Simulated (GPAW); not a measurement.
# Sb (P-1) in GPAW: a series of runs

The runs below take Sb through single point, with PBE.

Everything below comes from runs of GPAW 26.7.0. Logs are shortened: lines on timing, memory, paths and dates and some standing lists are left out, and cuts for length are marked. The log counts tension as positive stress, the text compression.

## (1) The cell of the first run

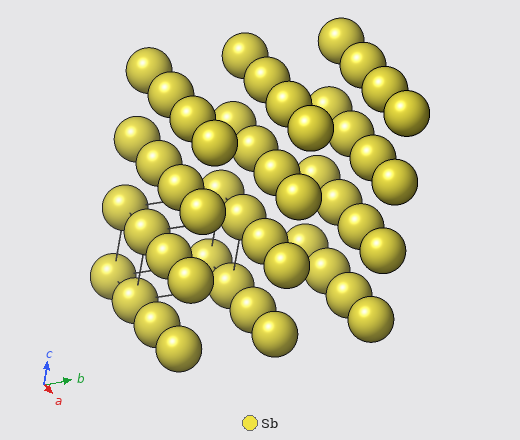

The structure, seen slightly off an axis (antimony yellow).

This isn't the form of Sb at room conditions, which is rhombohedral.

## (2) Single point, PBE (cell sheared at random, sigma 0.03, atoms nudged by 0.01 Å)

File run.py:

```python
from ase import Atoms
from ase.dft.bandgap import bandgap
from ase.io import write
from ase.units import GPa
from gpaw import GPAW, PW

atoms = Atoms(['Sb'],
              cell=[[0.17336476, 2.38853375, 2.49586923],
                    [2.41730554, 0.06469255, 2.60454143],
                    [2.32045339, 2.4003538, 0.1615447]],
              scaled_positions=[[0.0, 0.0, 0.0]],
              pbc=True)

calc = GPAW(mode=PW(500),
            xc='PBE',
            kpts={'size': (8, 8, 8), 'gamma': True},
            occupations={'name': 'fermi-dirac', 'width': 0.05},
            nbands=15,
            maxiter=120,
            txt='gpaw.txt')
atoms.calc = calc
energy = atoms.get_potential_energy()
forces = atoms.get_forces()
stress = atoms.get_stress()
calc.write('gs.gpw')
write('result.traj', atoms)
print(f'Energy: {energy:.6f} eV')
print('Forces (eV/A):')
print(forces.round(4))
print('Stress (GPa):', (stress / GPa).round(3))
print('Fermi level:', round(calc.get_fermi_level(), 4), 'eV')
print(f'Gap: {bandgap(calc)[0]:.4f} eV, direct: {bandgap(calc, direct=True)[0]:.4f} eV')
```

Potentials or basis: GPAW PAW data sets (gpaw-data 1.2.1), pw.

Run with:

```bash
$ OMP_NUM_THREADS=1 python run.py
```

gpaw.txt:

```text
__  _  _
 | _ |_)|_||  |
 |__||  | ||/\| - 26.7.0

Input parameters:
  mode=PW(ecut=500.0),
  kpts=MonkhorstPack(size=(8, 8, 8), gamma=True),
  maxiter=120,
  nbands=15,
  occupations=Occupations(name='fermi-dirac', width=0.05),
  xc=XC(name='PBE')

Diagonalizing LCAO Hamiltonian
Converting LCAO to pw mode

       Sb

Atoms  # Å, Bohr magnetons
|   | symbol |        x |        y |        z |    initial magnetic moments |
|---|--------|----------|----------|----------|-----------------------------|
| 0 |     Sb | 0.000000 | 0.000000 | 0.000000 | ( 0.0000,  0.0000,  0.0000) |

Unit cell  # Å
| periodic |        x |        y |        z |  lengths |    angles |
|----------|----------|----------|----------|----------|-----------|
|      yes | 0.173365 | 2.388534 | 2.495869 | 3.458976 | 58.622520 |
|      yes | 2.417306 | 0.064693 | 2.604541 | 3.554038 | 55.558726 |
|      yes | 2.320453 | 2.400354 | 0.161545 | 3.342499 | 54.868886 |

Number of symmetries: 2
Symmetry operations  # r_c * U_cc + t_c -> r_c
|   | kind |            matrix            |
|---|------|------------------------------|
| 0 |  E   |  1, 0, 0,  0, 1, 0,  0, 0, 1 |
| 1 |  i   | -1, 0, 0,  0,-1, 0,  0, 0,-1 |

BZ-sampling:
  Number of BZ points: 512
  Number of IBZ points: 260

  Monkhorst-Pack size: [8, 8, 8]
  Monkhorst-Pack shift: [0.0625, 0.0625, 0.0625]

K-points  # in reciprocal-cell coordinates
|     |                                coordinates |     weight |
|-----|--------------------------------------------|------------|
|   0 | (  0.00000000,   0.00000000,   0.00000000) | 0.00195312 |
|   1 | (  0.00000000,   0.00000000,   0.12500000) | 0.00390625 |
|   2 | (  0.00000000,   0.00000000,   0.25000000) | 0.00390625 |
|   3 | (  0.00000000,   0.00000000,   0.37500000) | 0.00390625 |
|   4 | (  0.00000000,   0.00000000,   0.50000000) | 0.00195312 |
|   5 | (  0.00000000,   0.12500000,  -0.37500000) | 0.00390625 |
|   6 | (  0.00000000,   0.12500000,  -0.25000000) | 0.00390625 |
|   7 | (  0.00000000,   0.12500000,  -0.12500000) | 0.00390625 |
|   8 | (  0.00000000,   0.12500000,   0.00000000) | 0.00390625 |
|   9 | (  0.00000000,   0.12500000,   0.12500000) | 0.00390625 |
| ... |                                            |            |
| 259 | (  0.50000000,   0.50000000,   0.50000000) | 0.00195312 |

Plane wave coefficients: 690
Cutoff: 500.0 eV

Spin-components: 1 (collinear spins)
Bands:           15
Projectors:      6
Spin-degeneracy: 2
Datatype:        complex128

Parallelization:
  kpt:    1
  domain: 1
  band:   1

Density:
  Valence electrons: 15.0
  Components: 1
  Grid points: [18 20 18]
  Charge: 0.0  # |e|

Potential:
  Grid points: [18 20 18]

species:
  Sb:
    name:    Antimony
    Z:       51.0
    valence: 15
    core:    36
    charge:  0.0  # [|e|]
    compensation charges:
      type: gauss
      rc: 0.36  # [Å]
      lmax: 2
    cutoffs:
      filter: 2.23  # [Å]
      core: 2.23  # [Å]
    projectors
    | kind |    occ | energy [eV] | rcut [Å] |
    |------|--------|-------------|----------|
    |   5s |  2.000 |     -12.815 |    1.154 |
    |   5p |  3.000 |      -4.830 |    1.233 |
    |   4d | 10.000 |     -33.514 |    1.196 |
    |    s |        |      14.396 |    1.154 |
    |    p |        |      22.381 |    1.233 |
    |    d |        |      -6.303 |    1.196 |

    Using partial waves for Sb as LCAO basis

Reference energy: -176281.558248  # eV

eigensolver:
  PPCG
  Converge bands: occupied
  niter=2

density mixing:
  MSR1-Mixer
  Pratt-step length: 0.05
  Maximum mixing coefficient: 0.75
  Old densities: 10
  SVD Regularization: 0.005
  Good broyden scale: 1.0
  Trust region scale: 1.0
  Backstep threshold: 4.0
  History deletion threshold: 6.0
  Fourier metric: weight=20.0, sigma=0.015

occupation numbers:
  Fermi-Dirac:
    width: 0.0500  # eV

poisson solver:
  ecut: 4000.0  # eV

xc functional:
  name: PBE with 2 nearest neighbor stencil

convergence criteria:
- Maximum [total energy] change in last 3 cyles: 0.0005 eV / valence electron
- Maximum integral of absolute [dens]ity change: 0.0001 electrons / valence electron
- Maximum integral of absolute [eigenst]ate change: 4e-08 eV^2 / valence electron
maximum number of iterations: 120

SCF iterations
|iter     | |      energy | eigst |  dens |
|---------|-|-------------|-------|-------|
|iter:   1| |   -4.071208 | +0.18 |       |
|iter:   2| |   -4.072929 | -2.34 | -1.86 |
|iter:   3| |   -4.067900c| -2.73 | -1.88 |
|iter:   4| |   -4.068199c| -4.12 | -2.49 |
|iter:   5| |   -4.068259c| -5.13 | -3.00 |
|iter:   6| |   -4.068262c| -6.25 | -3.75 |
|iter:   7| |   -4.068262c| -7.84c| -4.71c|

Converged in 7 steps
Energy contributions relative to reference atoms: (reference = -176281.558248)

Energy contributions:
  Kinetic:           1.138454
  Coulomb:          -1.303809
  Zero:              0.180047
  External:          0.000000
  Xc:               -4.079809
  Entropy:          -0.006288
  Spinorbit:         0.000000
  ----------------------------
  Free energy:      -4.071406
  Extrapolated:     -4.068262

dipole moment: (-17.766051, -17.557887, -19.035189)  # |e|*Ang

Fermi level: 8.306
Eigenvalues  # (at kpt = [0.000, 0.000, 0.000])
| band index |      eig [eV] | occ [0-2] |
|------------|---------------|-----------|
|          0 |       -21.043 |     2.000 |
|          1 |       -21.027 |     2.000 |
|          2 |       -20.999 |     2.000 |
|          3 |       -20.976 |     2.000 |
|          4 |       -20.951 |     2.000 |
|          5 |        -4.730 |     2.000 |
|          6 |        12.398 |     0.000 |
|          7 |        13.652 |     0.000 |
|          8 |        14.902 |     0.000 |
|          9 |        17.143 |     0.000 |
|         10 |        18.493 |     0.000 |
|         11 |        19.202 |     0.000 |
|         12 |        20.466 |     0.000 |
|         13 |        21.531 |     0.000 |
|         14 |        22.310 |     0.000 |

No gap
No difference between direct/indirect transitions

Forces  # eV/Ang
|       x |       y |       z |
|---------|---------|---------|
| 0.00000 | 0.00000 | 0.00000 |  # Sb   0

Stress tensor  # eV/Ang^3
|         x |         y |         z |
|-----------|-----------|-----------|
| -0.017067 | -0.001905 |  0.001027 |
| -0.001905 | -0.010888 |  0.000593 |
|  0.001027 |  0.000593 | -0.008831 |

# Writing to gs.gpw (mode='')
```

It took 44 s on 1 thread of Arm Neoverse V1, shared host; peak memory 0.19 GiB.

What came out:

```
Free energy            : -4.0714 eV
Pressure               : 2.0 GPa
Band gap on the k mesh : none (metal or under the smearing width)
```

Stress tensor (GPa, compression positive):
```
 2.73  0.31 -0.16
 0.31  1.74 -0.09
-0.16 -0.09  1.41
```

Levels at points of the mesh, in eV from the Fermi level:
| k point | band 4 | band 5 | band 6 | band 7 | band 8 | band 9 | band 10 | band 11 |
| --- | --- | --- | --- | --- | --- | --- | --- | --- |
| (0.00, 0.00, 0.00) | -29.28 | -29.26 | -13.04 | 4.09 | 5.35 | 6.60 | 8.84 | 10.19 |
| (0.00, 0.00, 0.50) | -29.24 | -29.22 | -8.67 | -5.82 | 2.27 | 3.99 | 6.87 | 9.16 |
| (0.00, 0.50, 0.00) | -29.25 | -29.23 | -9.43 | -5.97 | 3.53 | 4.53 | 8.41 | 9.18 |
| (0.00, 0.50, 0.50) | -29.22 | -29.21 | -6.93 | -4.71 | -0.25 | 0.24 | 3.76 | 4.44 |
| (0.50, 0.00, 0.00) | -29.24 | -29.22 | -8.52 | -5.79 | 2.47 | 3.64 | 7.24 | 8.83 |
| (0.50, 0.00, 0.50) | -29.24 | -29.21 | -7.57 | -4.98 | -0.87 | 1.88 | 3.37 | 5.86 |
| (0.50, 0.50, 0.00) | -29.24 | -29.21 | -7.97 | -5.33 | 0.60 | 1.39 | 4.63 | 5.39 |
| (0.50, 0.50, 0.50) | -29.24 | -29.23 | -9.94 | -5.99 | 4.13 | 5.08 | 9.27 | 9.52 |

Caveat: the cutoff is short for stress and forces, so pressures can be off by a GPa or more.

## (3) Single point, PBE (cell sheared at random, sigma 0.03, atoms nudged by 0.01 Å)

run.py: that of step 2 with these lines changed.

```diff
@@ -4,3 +4,5 @@
 from ase.units import GPa
-from gpaw import GPAW, PW
+from gpaw import GPAW, PW, setup_paths
+
+setup_paths.insert(0, '.')
 
@@ -13,3 +15,3 @@
 
-calc = GPAW(mode=PW(500),
+calc = GPAW(mode=PW(400),
             xc='PBE',
```

Potentials or basis: PAW data sets generated in the run's folder for this functional, pw.

Run with:

```bash
$ gpaw-setup -f PBE Sb
$ OMP_NUM_THREADS=1 python run.py
```

gpaw.txt:

```text
__  _  _
 | _ |_)|_||  |
 |__||  | ||/\| - 26.7.0

Input parameters:
  mode=PW(ecut=400.0),
  kpts=MonkhorstPack(size=(8, 8, 8), gamma=True),
  maxiter=120,
  nbands=15,
  occupations=Occupations(name='fermi-dirac', width=0.05),
  xc=XC(name='PBE')

Diagonalizing LCAO Hamiltonian
Converting LCAO to pw mode

       Sb

Atoms  # Å, Bohr magnetons
|   | symbol |        x |        y |        z |    initial magnetic moments |
|---|--------|----------|----------|----------|-----------------------------|
| 0 |     Sb | 0.000000 | 0.000000 | 0.000000 | ( 0.0000,  0.0000,  0.0000) |

Unit cell  # Å
| periodic |        x |        y |        z |  lengths |    angles |
|----------|----------|----------|----------|----------|-----------|
|      yes | 0.173365 | 2.388534 | 2.495869 | 3.458976 | 58.622520 |
|      yes | 2.417306 | 0.064693 | 2.604541 | 3.554038 | 55.558726 |
|      yes | 2.320453 | 2.400354 | 0.161545 | 3.342499 | 54.868886 |

Number of symmetries: 2
Symmetry operations  # r_c * U_cc + t_c -> r_c
|   | kind |            matrix            |
|---|------|------------------------------|
| 0 |  E   |  1, 0, 0,  0, 1, 0,  0, 0, 1 |
| 1 |  i   | -1, 0, 0,  0,-1, 0,  0, 0,-1 |

BZ-sampling:
  Number of BZ points: 512
  Number of IBZ points: 260

  Monkhorst-Pack size: [8, 8, 8]
  Monkhorst-Pack shift: [0.0625, 0.0625, 0.0625]

K-points  # in reciprocal-cell coordinates
|     |                                coordinates |     weight |
|-----|--------------------------------------------|------------|
|   0 | (  0.00000000,   0.00000000,   0.00000000) | 0.00195312 |
|   1 | (  0.00000000,   0.00000000,   0.12500000) | 0.00390625 |
|   2 | (  0.00000000,   0.00000000,   0.25000000) | 0.00390625 |
|   3 | (  0.00000000,   0.00000000,   0.37500000) | 0.00390625 |
|   4 | (  0.00000000,   0.00000000,   0.50000000) | 0.00195312 |
|   5 | (  0.00000000,   0.12500000,  -0.37500000) | 0.00390625 |
|   6 | (  0.00000000,   0.12500000,  -0.25000000) | 0.00390625 |
|   7 | (  0.00000000,   0.12500000,  -0.12500000) | 0.00390625 |
|   8 | (  0.00000000,   0.12500000,   0.00000000) | 0.00390625 |
|   9 | (  0.00000000,   0.12500000,   0.12500000) | 0.00390625 |
| ... |                                            |            |
| 259 | (  0.50000000,   0.50000000,   0.50000000) | 0.00195312 |

Plane wave coefficients: 493
Cutoff: 400.0 eV

Spin-components: 1 (collinear spins)
Bands:           15
Projectors:      6
Spin-degeneracy: 2
Datatype:        complex128

Parallelization:
  kpt:    1
  domain: 1
  band:   1

Density:
  Valence electrons: 15.0
  Components: 1
  Grid points: [16 18 16]
  Charge: 0.0  # |e|

Potential:
  Grid points: [16 18 16]

species:
  Sb:
    name:    Antimony
    Z:       51.0
    valence: 15
    core:    36
    charge:  0.0  # [|e|]
    compensation charges:
      type: gauss
      rc: 0.36  # [Å]
      lmax: 2
    cutoffs:
      filter: 2.23  # [Å]
      core: 2.23  # [Å]
    projectors
    | kind |    occ | energy [eV] | rcut [Å] |
    |------|--------|-------------|----------|
    |   5s |  2.000 |     -12.815 |    1.154 |
    |   5p |  3.000 |      -4.830 |    1.233 |
    |   4d | 10.000 |     -33.514 |    1.196 |
    |    s |        |      14.396 |    1.154 |
    |    p |        |      22.381 |    1.233 |
    |    d |        |      -6.303 |    1.196 |

    Using partial waves for Sb as LCAO basis

Reference energy: -176281.559694  # eV

eigensolver:
  PPCG
  Converge bands: occupied
  niter=2

density mixing:
  MSR1-Mixer
  Pratt-step length: 0.05
  Maximum mixing coefficient: 0.75
  Old densities: 10
  SVD Regularization: 0.005
  Good broyden scale: 1.0
  Trust region scale: 1.0
  Backstep threshold: 4.0
  History deletion threshold: 6.0
  Fourier metric: weight=20.0, sigma=0.015

occupation numbers:
  Fermi-Dirac:
    width: 0.0500  # eV

poisson solver:
  ecut: 3200.0  # eV

xc functional:
  name: PBE with 2 nearest neighbor stencil

convergence criteria:
- Maximum [total energy] change in last 3 cyles: 0.0005 eV / valence electron
- Maximum integral of absolute [dens]ity change: 0.0001 electrons / valence electron
- Maximum integral of absolute [eigenst]ate change: 4e-08 eV^2 / valence electron
maximum number of iterations: 120

SCF iterations
|iter     | |      energy | eigst |  dens |
|---------|-|-------------|-------|-------|
|iter:   1| |   -3.955887 | +0.06 |       |
|iter:   2| |   -3.957143 | -2.58 | -1.86 |
|iter:   3| |   -3.950857c| -2.85 | -1.88 |
|iter:   4| |   -3.950992c| -4.42 | -2.53 |
|iter:   5| |   -3.951038c| -5.46 | -3.06 |
|iter:   6| |   -3.951042c| -6.29 | -3.69 |
|iter:   7| |   -3.951043c| -7.45c| -4.73c|

Converged in 7 steps
Energy contributions relative to reference atoms: (reference = -176281.559694)

Energy contributions:
  Kinetic:           3.353154
  Coulomb:          -3.336773
  Zero:              0.220539
  External:          0.000000
  Xc:               -4.184820
  Entropy:          -0.006285
  Spinorbit:         0.000000
  ----------------------------
  Free energy:      -3.954185
  Extrapolated:     -3.951043

dipole moment: (-17.760796, -17.552693, -19.029558)  # |e|*Ang

Fermi level: 8.310
Eigenvalues  # (at kpt = [0.000, 0.000, 0.000])
| band index |      eig [eV] | occ [0-2] |
|------------|---------------|-----------|
|          0 |       -21.020 |     2.000 |
|          1 |       -21.007 |     2.000 |
|          2 |       -20.978 |     2.000 |
|          3 |       -20.954 |     2.000 |
|          4 |       -20.931 |     2.000 |
|          5 |        -4.729 |     2.000 |
|          6 |        12.402 |     0.000 |
|          7 |        13.656 |     0.000 |
|          8 |        14.907 |     0.000 |
|          9 |        17.148 |     0.000 |
|         10 |        18.498 |     0.000 |
|         11 |        19.204 |     0.000 |
|         12 |        20.471 |     0.000 |
|         13 |        21.535 |     0.000 |
|         14 |        22.312 |     0.000 |

No gap
No difference between direct/indirect transitions

Forces  # eV/Ang
|       x |       y |       z |
|---------|---------|---------|
| 0.00000 | 0.00000 | 0.00000 |  # Sb   0

Stress tensor  # eV/Ang^3
|         x |         y |        z |
|-----------|-----------|----------|
|  0.004332 | -0.001884 | 0.001086 |
| -0.001884 |  0.010612 | 0.000599 |
|  0.001086 |  0.000599 | 0.012648 |

# Writing to gs.gpw (mode='')
```

Run time: 33 s. Hardware: 1 thread of Arm Neoverse V1, shared host; peak memory 0.17 GiB.

These settings aren't checked as converged: the numbers below hold their error.

Results:

| Item | Value |
| --- | --- |
| Free energy | -3.9542 eV |
| Pressure | -1.5 GPa |
| Band gap on the k mesh | none (metal or under the smearing width) |

Caveat: the cutoff is short for stress and forces, so pressures can be off by a GPa or more.
